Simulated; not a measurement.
# H on the S site in MgSc₂S₄: how the atoms around it move

H on the S site in MgSc₂S₄, a crystal with space group Fd3̄m: charge state +2, in a supercell of 56 atoms whose total spin moment was set to 1 μB. The atoms were relaxed with PBEsol.

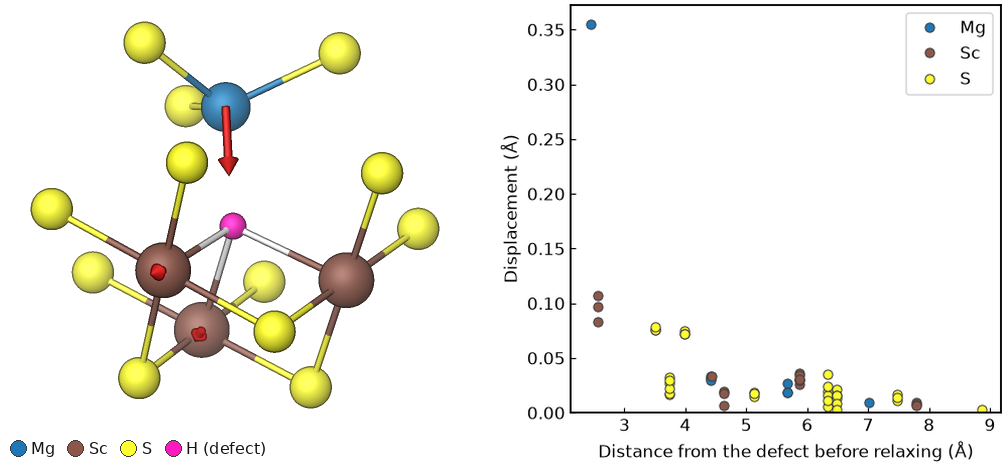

Left: the surroundings of the defect before relaxing, with arrows 4 times as long as the displacements. Right: how far each other atom moves.

The nearest neighbours of the H atom are one Mg and three Sc. Some of them move toward it and others away: Mg from 2.44 Å to 2.10 Å; Sc from 2.56 Å to 2.63–2.68 Å. The largest displacement of another atom is 0.36 Å; beyond 5.3 Å, half the shortest distance between a defect and its periodic image, no atom moves by more than 0.04 Å.

Cost of the run (relaxation of atoms, PBEsol, spin-polarised, Mg8Sc16HS31, 56 atoms, charge +2, k-mesh 1×1×1, cutoff 420 eV): 5.8 min of wall time on 4 threads of Arm Neoverse V2, shared host.
